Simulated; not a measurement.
# CH₆AsGaSi: single points with varied inputs

Aim: run CH₆AsGaSi under a spread of inputs, and see what each costs and gives.

Method: the settings change from run to run; program: unnamed code, Gaussian basis.

### Step 1. The geometry

The structure was relaxed beforehand with PBE0-D4 in a triple-zeta def2 set.

SMILES `[SiH3][As]1[CH2][GaH]1`, 10 atoms, charge 0, spin multiplicity 1.

Atoms are counted from 1 here; the program's logs count them from 0.

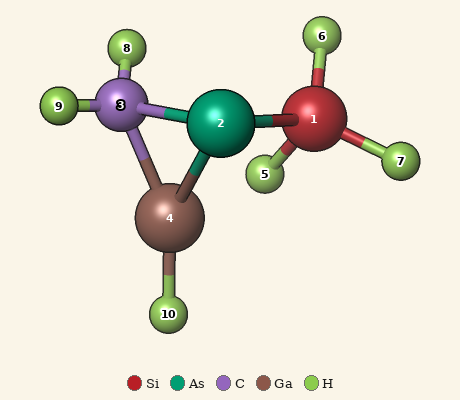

The geometry (silicon red, arsenic teal, carbon purple, gallium brown, hydrogen green); atoms are numbered from 1 in the order of the file.

### Step 2. HSE06/cc-pVDZ

Set apart from the defaults: a grid of angular degree 11.

File in.yaml:

```yaml
crystal:
  periodic: [false, false, false]
  atoms:
    - {symbol: Si, position_ang: [-0.954217, 0.444678, 1.107369]}
    - {symbol: As, position_ang: [1.357172, 0.466184, 0.998912]}
    - {symbol: C, position_ang: [1.171116, -1.014006, -0.415526]}
    - {symbol: Ga, position_ang: [0.341188, 0.536126, -1.237229]}
    - {symbol: H, position_ang: [-1.399146, 0.327631, -0.404074]}
    - {symbol: H, position_ang: [-1.635419, -0.776004, 1.619286]}
    - {symbol: H, position_ang: [-1.631238, 1.665463, 1.609422]}
    - {symbol: H, position_ang: [0.599164, -1.891158, -0.126436]}
    - {symbol: H, position_ang: [2.157781, -1.280473, -0.787032]}
    - {symbol: H, position_ang: [-0.006391, 1.521559, -2.364701]}
basis:
  gaussian: {orbitals: cc-pVDZ, final_grid: {core_spheres: 5, valence_spheres: 4, degree: 11}}
hamiltonian: {xc: {name: HSE06}}
```

On the command line:

```sh
> dft run in.yaml --threads 4 --pin off --events-out ev --progress --plain --max-ram 10444MiB
```

What it wrote:

```text
Functional definition: HSE06
  name "HSE06"
  cite "Heyd, Scuseria & Ernzerhof, J. Chem. Phys. 118, 8207 (2003) doi:10.1063/1.1564060"
  cite "Krukau, Vydrov, Izmaylov & Scuseria, J. Chem. Phys. 125, 224106 (2006) doi:10.1063/1.2404663"
  cite "Heyd & Scuseria, J. Chem. Phys. 120, 7274 (2004) doi:10.1063/1.1668634"
  cite "Ernzerhof & Perdew, J. Chem. Phys. 109, 3313 (1998) doi:10.1063/1.476928"
  cite "Perdew, Burke & Ernzerhof, Phys. Rev. Lett. 77, 3865 (1996) doi:10.1103/PhysRevLett.77.3865"
  parent pbe
  parameter a = 0.25
  parameter omega = 0.11/bohr
  # The whole range is PBE's own exchange, as in plane waves. The composition of these papers is wPBEh.
  exchange = pbe_x - a*pbe_x_sr(omega) + a*exact_x_sr(omega)
  correlation = pbe_c
1224 factors; integrals over basis functions are off by at most 1.0e-3 eV
102 factors; integrals over basis functions are off by at most 3.3e-7 eV
mean field evaluation 1: about -122204.0976 eV, gradient 4.8e1 eV
mean field evaluation 2: about -122190.7921 eV, gradient 7.6e1 eV
mean field evaluation 4: about -122210.0939 eV, gradient 4.2e0 eV
mean field evaluation 8: about -122210.2514 eV, gradient 1.2e-1 eV
mean field evaluation 16: about -122210.2514 eV, gradient 3.8e-5 eV
mean field -122210.25144009 eV, -4491.1439033397 hartree, gradient 3.8e-5 eV, S^2 0.000000; 0 other end points of the search recorded, 0 dependent functions left out
reference -122210.25147323 eV, -4491.1439045576 hartree; 45, 45 occupied and 71, 71 virtual orbitals, 1224 factors
Total energy: -122210.25147323 eV, -4491.1439045576 hartree
```

Run time: 1.6 s. Hardware: 4 threads of Arm Neoverse V2, shared host.

### Step 3. SPW92/cc-pVDZ

Set apart from the defaults: density fitting with def2-universal-jkfit.

Changes to in.yaml since step 2:

```diff
@@ -14,3 +14,3 @@
 basis:
-  gaussian: {orbitals: cc-pVDZ, final_grid: {core_spheres: 5, valence_spheres: 4, degree: 11}}
-hamiltonian: {xc: {name: HSE06}}
+  gaussian: {orbitals: cc-pVDZ, fitting: {mean_field: def2-universal-jkfit}}
+hamiltonian: {xc: {name: SPW92}}
```

Launched as before.

What it wrote:

```text
Functional definition: SPW92
  name "SPW92"
  cite "Dirac, Proc. Camb. Phil. Soc. 26, 376 (1930) doi:10.1017/S0305004100016108"
  cite "Slater, Phys. Rev. 81, 385 (1951) doi:10.1103/PhysRev.81.385"
  cite "Perdew & Wang, Phys. Rev. B 45, 13244 (1992) doi:10.1103/PhysRevB.45.13244"
  exchange = slater_x
  correlation = pw_c
843 factors; integrals over basis functions are off by at most 3.3e-1 eV
mean field evaluation 1: about -122004.8229 eV, gradient 6.2e1 eV
mean field evaluation 2: about -121970.9586 eV, gradient 1.1e2 eV
mean field evaluation 4: about -122014.4372 eV, gradient 1.1e1 eV
mean field evaluation 8: about -122014.9025 eV, gradient 1.3e-1 eV
mean field -122014.89891827 eV, -4483.9648305776 hartree, gradient 8.8e-5 eV, S^2 0.000000; 0 other end points of the search recorded, 0 dependent functions left out
reference -122014.89895718 eV, -4483.9648320074 hartree; 45, 45 occupied and 71, 71 virtual orbitals, 843 factors
Total energy: -122014.89895718 eV, -4483.9648320074 hartree
```

It took 0.7 s on 4 threads of Arm Neoverse V2, shared host.

### Step 4. B97M-V/6-31G

Options: a grid of angular degree 47.

Changes to in.yaml since step 3:

```diff
@@ -14,3 +14,3 @@
 basis:
-  gaussian: {orbitals: cc-pVDZ, fitting: {mean_field: def2-universal-jkfit}}
-hamiltonian: {xc: {name: SPW92}}
+  gaussian: {orbitals: 6-31G, final_grid: {core_spheres: 20, valence_spheres: 16, degree: 47}}
+hamiltonian: {xc: {name: B97M-V}}
```

Launched as before.

What it wrote, cut to the lines that bear on the results:

```text
Functional definition: B97M-V
  name "B97M-V"
  cite "Mardirossian & Head-Gordon, J. Chem. Phys. 142, 074111 (2015) doi:10.1063/1.4907719"
  cite "Becke, J. Chem. Phys. 107, 8554 (1997) doi:10.1063/1.475007"
  cite "Vydrov & Van Voorhis, J. Chem. Phys. 133, 244103 (2010) doi:10.1063/1.3521275"
  # Of w^i u^j: cxij and so on, Table III.
[...]
  gx(w, u) = cx00 + cx01*u + cx02*u^2 + (cx10 + cx11*u)*w
  gss(w, u) = css00 + css02*u^2 + css10*w + (css32*w^3 + css42*w^4)*u^2
  gos(w, u) = cos00 + cos01*u + cos03*u^3 + cos10*w + cos32*w^3*u^2
[...]
      + integral(e_c_pw_mod_opposite_spin*gos(b97_w_opposite, b97_u_opposite)) + vv10(b, c)
1322 factors; their error is unknown
[...]
mean field -122186.96605763 eV, -4490.2881813177 hartree, gradient 2.1e-5 eV, S^2 0.000000; 0 other end points of the search recorded, 0 dependent functions left out
reference -122186.96613237 eV, -4490.2881840644 hartree; 45, 45 occupied and 47, 47 virtual orbitals, 1322 factors
Total energy: -122186.96613237 eV, -4490.2881840644 hartree
```

Wall time 4.2 s (4 threads of Arm Neoverse V2, shared host).

### Step 5. PBE0-DH/aug-pcseg-2

Options: coordinates scaled by 1.12, relativity set to scalar, high accuracy.

File in.yaml:

```yaml
crystal:
  periodic: [false, false, false]
  atoms:
    - {symbol: Si, position_ang: [-1.068723, 0.498040, 1.240254]}
    - {symbol: As, position_ang: [1.520032, 0.522126, 1.118782]}
    - {symbol: C, position_ang: [1.311649, -1.135686, -0.465389]}
    - {symbol: Ga, position_ang: [0.382131, 0.600461, -1.385696]}
    - {symbol: H, position_ang: [-1.567043, 0.366947, -0.452563]}
    - {symbol: H, position_ang: [-1.831670, -0.869124, 1.813600]}
    - {symbol: H, position_ang: [-1.826986, 1.865318, 1.802552]}
    - {symbol: H, position_ang: [0.671063, -2.118097, -0.141608]}
    - {symbol: H, position_ang: [2.416715, -1.434130, -0.881476]}
    - {symbol: H, position_ang: [-0.007158, 1.704147, -2.648466]}
basis:
  gaussian: {orbitals: aug-pcseg-2}
hamiltonian: {xc: {name: PBE0-DH}, pseudopotentials: {relativity: scalar}}
accuracy: high
output: {forces: true}
```

Launched as before.

What it wrote, cut to the lines that bear on the results:

```text
Functional definition: PBE0-DH
  name "PBE0-DH"
  cite "Brémond & Adamo, J. Chem. Phys. 135, 024106 (2011) doi:10.1063/1.3604569"
  cite "Perdew, Burke & Ernzerhof, Phys. Rev. Lett. 77, 3865 (1996) doi:10.1103/PhysRevLett.77.3865"
[...]
5290 factors; integrals over basis functions are off by at most 4.3e-9 eV
[...]
mean field -123161.41150103 eV, -4526.0983908597 hartree, gradient 6.0e-8 eV, S^2 0.000000; 0 other end points of the search recorded, 0 dependent functions left out
24 core orbitals not correlated: weight in the atoms' cores, before any rotation towards them, 1.000 or more for the frozen orbitals, at most 0.000 for the correlated occupied ones
reference -123161.41150633 eV, -4526.0983910546 hartree; 21, 21 occupied and 307, 307 virtual orbitals, 5290 factors
second order -24.37399025 eV of doubles, -0.00000000 eV of singles
[...]
Relativity: scalar
Atom 0 at    -1.068723     0.498040     1.240254 Å, force    -0.275062    -0.217201    -0.522403 eV/Å
Atom 1 at     1.520032     0.522126     1.118782 Å, force    -2.677413    -1.224963    -2.251158 eV/Å
Atom 2 at     1.311649    -1.135686    -0.465389 Å, force     0.156306    -0.215244    -0.119737 eV/Å
Atom 3 at     0.382131     0.600461    -1.385696 Å, force     0.726288    -0.805029     1.173005 eV/Å
Atom 4 at    -1.567043     0.366947    -0.452563 Å, force     0.812116     0.196883     1.452484 eV/Å
Atom 5 at    -1.831670    -0.869124     1.813600 Å, force     1.045702     1.940332    -0.772686 eV/Å
Atom 6 at    -1.826986     1.865318     1.802552 Å, force     1.046645    -1.940414    -0.829789 eV/Å
Atom 7 at     0.671063    -2.118097    -0.141608 Å, force     1.684880     2.728473    -0.836304 eV/Å
Atom 8 at     2.416715    -1.434130    -0.881476 Å, force    -2.975624     0.925865     1.103096 eV/Å
Atom 9 at    -0.007158     1.704147    -2.648466 Å, force     0.456162    -1.388701     1.603491 eV/Å
Dipole moment:    -0.115288    -0.010338    -0.232797 e Å
```

Wall time 3.2 min (4 threads of Arm Neoverse V2, shared host); peak memory 4.3 GiB.

Largest force 3.706 eV/Å, dipole 1.25 D.

### Step 6. RPA/def2-TZVPP

Options: a point charge of 0.50 e beside it.

File in.yaml:

```yaml
crystal:
  periodic: [false, false, false]
  atoms:
    - {symbol: Si, position_ang: [-0.954217, 0.444678, 1.107369]}
    - {symbol: As, position_ang: [1.357172, 0.466184, 0.998912]}
    - {symbol: C, position_ang: [1.171116, -1.014006, -0.415526]}
    - {symbol: Ga, position_ang: [0.341188, 0.536126, -1.237229]}
    - {symbol: H, position_ang: [-1.399146, 0.327631, -0.404074]}
    - {symbol: H, position_ang: [-1.635419, -0.776004, 1.619286]}
    - {symbol: H, position_ang: [-1.631238, 1.665463, 1.609422]}
    - {symbol: H, position_ang: [0.599164, -1.891158, -0.126436]}
    - {symbol: H, position_ang: [2.157781, -1.280473, -0.787032]}
    - {symbol: H, position_ang: [-0.006391, 1.521559, -2.364701]}
basis:
  gaussian: {orbitals: def2-TZVPP, point_charges: [{charge: 0.50, position_ang: [5.866, -0.650, -0.308]}]}
hamiltonian: {xc: {name: HF}}
correlation: {method: rpa}
```

The command is unchanged.

What it wrote:

```text
Functional definition: HF
  name "HF"
  cite "Fock, Z. Phys. 61, 126 (1930) doi:10.1007/BF01340294"
  parent pbe
  exchange = exact_x
  correlation = 0
1530 factors; integrals over basis functions are off by at most 9.5e-4 eV
mean field evaluation 1: about -122113.9556 eV, gradient 3.1e1 eV
mean field evaluation 2: about -122114.2026 eV, gradient 3.1e1 eV
mean field evaluation 4: about -122117.2913 eV, gradient 4.0e0 eV
mean field evaluation 8: about -122117.3672 eV, gradient 2.9e-1 eV
mean field -122117.36760075 eV, -4487.7304852028 hartree, gradient 5.0e-6 eV, S^2 0.000000; 0 other end points of the search recorded, 0 dependent functions left out
24 core orbitals not correlated: weight in the atoms' cores, before any rotation towards them, 1.000 or more for the frozen orbitals, at most 0.000 for the correlated occupied ones
reference -122117.36760075 eV, -4487.7304852028 hartree; 21, 21 occupied and 208, 208 virtual orbitals, 1530 factors
Total energy: -122142.55193732 eV, -4488.6559925012 hartree
```

Wall time 6.5 s (4 threads of Arm Neoverse V2, shared host); peak memory 0.73 GiB.

[end of part 1 of 2]
